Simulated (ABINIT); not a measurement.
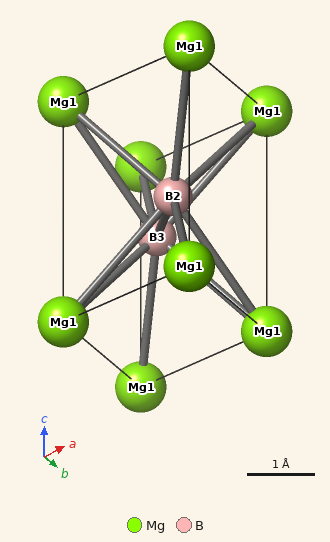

Fig. 1: The structure as given in the input (ball-and-stick view of the cell of the calculation, seen at an oblique angle; atoms are numbered from 1 in the order of the input). An atom can appear more than once, as a periodic image. Near neighbours in the periodic cell (some may lie outside the picture): Mg has 12 B at 2.51 Å; B has 3 B at 1.78 Å and 6 Mg at 2.51 Å.

## Geometry relaxation of MgB2 (part 1 of 3)

- system: MgB2 (P6/mmm, 3 atoms in the cell)
- method: Kohn-Sham DFT of a periodic cell, PBE, PseudoDojo NC SR PBE v0.4 stringent, no spin polarisation (ABINIT 10.8.3)

The structure derives from an entry of the Crystallography Open Database.

Input file
```
# Pseudopotentials
pp_dirpath "./"
pseudos "Mg.upf, B.upf"

# Structure
acell 3*1.0 Angstrom
rprim
     3.0850000000     0.0000000000     0.0000000000
    -1.5425000000     2.6716883707     0.0000000000
     0.0000000000     0.0000000000     3.5230000000
ntypat 2
znucl 12 5
natom 3
typat 1 2 2
chkprim 0
chksymtnons 0
tolsym 1.0e-6
xred
            0.0            0.0            0.0
            2/3            1/3            1/2
            1/3            2/3            1/2

# Plane-wave basis
ecut 42.0
ecutsm 0.5

# k points
kptopt 1
ngkpt 8 8 6
nshiftk 1
shiftk 0.0 0.0 0.0

# Exchange and correlation
ixc 11

# Bands and occupations
nband 12
occopt 3
tsmear 0.00183747

# SCF cycle
nstep 80
tolvrs 1.0e-12

# Output
iomode 3
prteig 0
prtebands 0
prtwf 0
prtden 0

# Relaxation
ionmov 2
optcell 2
ntime 50
tolmxf 2.0e-5
dilatmx 1.08
```

Launched with:
```bash
abinit run.abi > log 2>&1
```

The program's output
```
.Version 10.8.3 of ABINIT
 Symmetries : space group P6/m m m (#191); Bravais hP (primitive hexag.)
================================================================================
 Values of the parameters that define the memory need of the present run
     intxc =       0    ionmov =       2      iscf =       7    lmnmax =       4
     lnmax =       4     mgfft =      45  mpssoang =       2    mqgrid =    3001
     natom =       3  nloc_mem =       1    nspden =       1   nspinor =       1
    nsppol =       1      nsym =      24    n1xccc =    2501    ntypat =       2
    occopt =       3   xclevel =       2
       mpw =        3230          nfft =       72000          nkpt =          40
================================================================================
================================================================================

--------------------------------------------------------------------------------
------------- Echo of variables that govern the present computation ------------
--------------------------------------------------------------------------------
 -outvars: echo values of preprocessed input variables --------
            acell      1.8897261259E+00  1.8897261259E+00  1.8897261259E+00 Bohr
              amu      2.43050000E+01  1.08110000E+01
          chkprim           0
      chksymtnons           0
          dilatmx      1.08000000E+00
             ecut      4.20000000E+01 Hartree
           ecutsm      5.00000000E-01 Hartree
           ionmov           2
              ixc          11
         kptrlatt        8    0    0      0    8    0      0    0    6
          kptrlen      3.99450308E+01
            natom           3
            nband          12
            ngfft          40      40      45
             nkpt          40
            nstep          80
             nsym          24
            ntime          50
           ntypat           2
           occopt           3
          optcell           2
           prtden           0
        prtebands           0
           prteig           0
            prtwf           0
            rprim      3.0850000000E+00  0.0000000000E+00  0.0000000000E+00
                      -1.5425000000E+00  2.6716883707E+00  0.0000000000E+00
                       0.0000000000E+00  0.0000000000E+00  3.5230000000E+00
          spgroup         191
           tolmxf      2.00000000E-05
           tolsym      1.00000000E-06
           tolvrs      1.00000000E-12
           tsmear      1.83747000E-03 Hartree
            typat      1  2  2
           xangst      0.0000000000E+00  0.0000000000E+00  0.0000000000E+00
                       1.5425000000E+00  8.9056279023E-01  1.7615000000E+00
                      -1.7916985633E-17  1.7811255805E+00  1.7615000000E+00
            xcart      0.0000000000E+00  0.0000000000E+00  0.0000000000E+00
                       2.9149025492E+00  1.6829197715E+00  3.3287525708E+00
                      -3.3858195847E-17  3.3658395429E+00  3.3287525708E+00
             xred      0.0000000000E+00  0.0000000000E+00  0.0000000000E+00
                       6.6666666667E-01  3.3333333333E-01  5.0000000000E-01
                       3.3333333333E-01  6.6666666667E-01  5.0000000000E-01
            znucl       12.00000    5.00000

================================================================================

 chkinp: Checking input parameters for consistency.

================================================================================
== DATASET  1 ==================================================================

--- !DatasetInfo
iteration_state: {dtset: 1, }
dimensions: {natom: 3, nkpt: 40, mband: 12, nsppol: 1, nspinor: 1, nspden: 1, mpw: 3230, }
cutoff_energies: {ecut:  42.0, pawecutdg:  -1.0, }
electrons: {nelect:   1.60000000E+01, charge:   0.00000000E+00, occopt:   3.00000000E+00, tsmear:   1.83747000E-03, }
meta: {optdriver: 0, ionmov: 2, optcell: 2, iscf: 7, paral_kgb: 0, }
...

 Exchange-correlation functional for the present dataset will be:
  GGA: Perdew-Burke-Ernzerhof functional - ixc=11
  J.P.Perdew, K.Burke, M.Ernzerhof, PRL 77, 3865 (1996)

 Real(R)+Recip(G) space primitive vectors, cartesian coordinates (Bohr,Bohr^-1):
 R(1)=  5.8298051  0.0000000  0.0000000  G(1)=  0.1715323  0.0990342  0.0000000
 R(2)= -2.9149025  5.0487593  0.0000000  G(2)=  0.0000000  0.1980685  0.0000000
 R(3)=  0.0000000  0.0000000  6.6575051  G(3)=  0.0000000  0.0000000  0.1502064
 Unit cell volume ucvol=  1.9595223E+02 bohr^3
 Angles (23,13,12)=  9.00000000E+01  9.00000000E+01  1.20000000E+02 degrees

 getcut: wavevector=  0.0000  0.0000  0.0000  ngfft=  40  40  45
         ecut(hartree)=     48.989   => boxcut(ratio)=   2.09762

--- Pseudopotential description ------------------------------------------------
- pspini: atom type   1  psp file is ./Mg.upf
  12.00000  10.00000  171031                  znucl, zion, pspdat
12 -101130 1 -1 1510                          pspcod,pspxc,lmax,lloc,mmax
     nproj     2     2

- pspini: atom type   2  psp file is ./B.upf
   5.00000   3.00000  171031                  znucl, zion, pspdat
12 -101130 1 -1 1534                          pspcod,pspxc,lmax,lloc,mmax
     nproj     2     2

   2.56093207E+02                                ecore*ucvol(ha*bohr**3)
--------------------------------------------------------------------------------

================================================================================

=== [ionmov= 2] Broyden-Fletcher-Goldfarb-Shanno method (forces)
================================================================================

--- Iteration: ( 1/50) Internal Cycle: (1/1)
--------------------------------------------------------------------------------

---SELF-CONSISTENT-FIELD CONVERGENCE--------------------------------------------

--- !BeginCycle
iteration_state: {dtset: 1, itime: 1, icycle: 1, }
solver: {iscf: 7, nstep: 80, nline: 4, wfoptalg: 0, }
tolerances: {tolvrs: 1.00E-12, }
...

     iter   Etot(hartree)      deltaE(h)  residm     vres2
 ETOT  1  -65.213638447923    -6.521E+01 1.382E-01 8.693E+02
 ETOT  2  -65.291218860248    -7.758E-02 7.531E-03 9.721E+00
 ETOT  3  -65.291683915174    -4.651E-04 2.360E-03 9.612E-01
 ETOT  4  -65.291735843308    -5.193E-05 9.070E-04 6.919E-02
 ETOT  5  -65.291740544573    -4.701E-06 4.024E-04 7.023E-03
 ETOT  6  -65.291741049891    -5.053E-07 7.441E-04 3.554E-05
 ETOT  7  -65.291741052347    -2.456E-09 2.826E-04 3.856E-07
 ETOT  8  -65.291741052413    -6.563E-11 4.497E-04 7.861E-10
 ETOT  9  -65.291741052414    -7.958E-13 1.415E-04 2.945E-12
 ETOT 10  -65.291741052412     2.132E-12 1.786E-04 1.492E-14

 At SCF step   10       vres2   =  1.49E-14 < tolvrs=  1.00E-12 =>converged.

 Cartesian components of stress tensor (hartree/bohr^3)
  sigma(1 1)=  2.53144767E-05  sigma(3 2)=  0.00000000E+00
  sigma(2 2)=  2.53144766E-05  sigma(3 1)=  0.00000000E+00
  sigma(3 3)=  3.88362503E-05  sigma(2 1)=  0.00000000E+00

--- !ResultsGS
iteration_state: {dtset: 1, itime: 1, icycle: 1, }
comment   : Summary of ground state results
lattice_vectors:
- [  5.8298051,   0.0000000,   0.0000000, ]
- [ -2.9149025,   5.0487593,   0.0000000, ]
- [  0.0000000,   0.0000000,   6.6575051, ]
lattice_lengths: [   5.82981,    5.82981,    6.65751, ]
lattice_angles: [ 90.000,  90.000, 120.000, ] # degrees, (23, 13, 12)
lattice_volume:   1.9595223E+02
convergence: {deltae:  2.132E-12, res2:  1.492E-14, residm:  1.786E-04, diffor: null, }
etotal    :  -6.52917411E+01
entropy   :   0.00000000E+00
fermie    :   2.55734141E-01
cartesian_stress_tensor: # hartree/bohr^3
- [  2.53144767E-05,   0.00000000E+00,   0.00000000E+00, ]
- [  0.00000000E+00,   2.53144766E-05,   0.00000000E+00, ]
- [  0.00000000E+00,   0.00000000E+00,   3.88362503E-05, ]
pressure_GPa:  -8.7739E-01
xred      :
- [  0.0000E+00,   0.0000E+00,   0.0000E+00, Mg]
- [  6.6667E-01,   3.3333E-01,   5.0000E-01,  B]
- [  3.3333E-01,   6.6667E-01,   5.0000E-01,  B]
cartesian_forces: # hartree/bohr
- [  7.69792808E-30,   4.44440085E-30,  -0.00000000E+00, ]
- [ -8.46772089E-29,  -7.55548145E-29,  -0.00000000E+00, ]
- [  7.69792808E-29,   7.11104136E-29,  -0.00000000E+00, ]
force_length_stats: {min:   8.88880170E-30, max:   1.13484623E-28, mean:   7.57236171E-29, }
...

 Integrated electronic density in atomic spheres:
 ------------------------------------------------
 Atom  Sphere_radius  Integrated_density
    1        2.00000          8.35691382
    2        2.00000          2.64104224
    3        2.00000          2.64104224

---OUTPUT-----------------------------------------------------------------------

 Cartesian coordinates (xcart) [bohr]
  0.00000000000000E+00  0.00000000000000E+00  0.00000000000000E+00
  2.91490254921275E+00  1.68291977146526E+00  3.32875257078656E+00
 -3.38581958474750E-17  3.36583954293052E+00  3.32875257078656E+00
 Reduced coordinates (xred)
  0.00000000000000E+00  0.00000000000000E+00  0.00000000000000E+00
  6.66666666666667E-01  3.33333333333333E-01  5.00000000000000E-01
  3.33333333333333E-01  6.66666666666667E-01  5.00000000000000E-01
 Cartesian forces (fcart) [Ha/bohr]; max,rms= 8.46772E-29 5.15755E-29 (free atoms)
  7.69792808305491E-30  4.44440085091254E-30 -0.00000000000000E+00
 -8.46772089136041E-29 -7.55548144655131E-29 -0.00000000000000E+00
  7.69792808305492E-29  7.11104136146006E-29 -0.00000000000000E+00
 Gradient of E wrt nuclear positions in reduced coordinates (gred)
 -4.48774203859064E-29 -1.26253091470456E-44 -0.00000000000000E+00
  4.93651624244971E-28  1.34632261157719E-28  0.00000000000000E+00
 -4.48774203859065E-28 -1.34632261157719E-28 -0.00000000000000E+00
 Scale of Primitive Cell (acell) [bohr]
  1.88972612590778E+00  1.88972612590778E+00  1.88972612590778E+00
 Real space primitive translations (rprimd) [bohr]
  5.82980509842551E+00  0.00000000000000E+00  0.00000000000000E+00
 -2.91490254921275E+00  5.04875931439579E+00  0.00000000000000E+00
  0.00000000000000E+00  0.00000000000000E+00  6.65750514157312E+00
 Unitary Cell Volume (ucvol) [Bohr^3]=  1.95952231519703E+02
 Angles (23,13,12)= [degrees]
  9.00000000000000E+01  9.00000000000000E+01  1.19999999999768E+02
 Lengths [Bohr]
  5.82980509842551E+00  5.82980509846643E+00  6.65750514157312E+00
 Stress tensor in cartesian coordinates (strten) [Ha/bohr^3]
  2.53144767494518E-05  0.00000000000000E+00  0.00000000000000E+00
  0.00000000000000E+00  2.53144766241232E-05  0.00000000000000E+00
  0.00000000000000E+00  0.00000000000000E+00  3.88362502557514E-05
 Total energy (etotal) [Ha]= -6.52917410524117E+01

--- Iteration: ( 2/50) Internal Cycle: (1/1)
--------------------------------------------------------------------------------

---SELF-CONSISTENT-FIELD CONVERGENCE--------------------------------------------

--- !BeginCycle
iteration_state: {dtset: 1, itime: 2, icycle: 1, }
solver: {iscf: 7, nstep: 80, nline: 4, wfoptalg: 0, }
tolerances: {tolvrs: 1.00E-12, }
...

     iter   Etot(hartree)      deltaE(h)  residm     vres2
 ETOT  1  -65.291699938260    -6.529E+01 4.928E-01 8.488E-01
 ETOT  2  -65.291751133527    -5.120E-05 3.954E-04 2.215E-02
 ETOT  3  -65.291753791770    -2.658E-06 2.256E-04 4.196E-03
 ETOT  4  -65.291754069718    -2.779E-07 5.210E-04 2.480E-05
 ETOT  5  -65.291754071181    -1.463E-09 2.228E-04 5.327E-07
 ETOT  6  -65.291754071283    -1.026E-10 5.379E-04 5.956E-09
 ETOT  7  -65.291754071281     2.501E-12 1.860E-04 3.246E-11
 ETOT  8  -65.291754071283    -2.473E-12 4.214E-04 1.385E-12
 ETOT  9  -65.291754071282     1.535E-12 1.274E-04 1.062E-14

 At SCF step    9       vres2   =  1.06E-14 < tolvrs=  1.00E-12 =>converged.

 Cartesian components of stress tensor (hartree/bohr^3)
  sigma(1 1)=  1.14344214E-05  sigma(3 2)=  0.00000000E+00
  sigma(2 2)=  1.14344213E-05  sigma(3 1)=  0.00000000E+00
  sigma(3 3)=  2.73403625E-05  sigma(2 1)=  0.00000000E+00
```
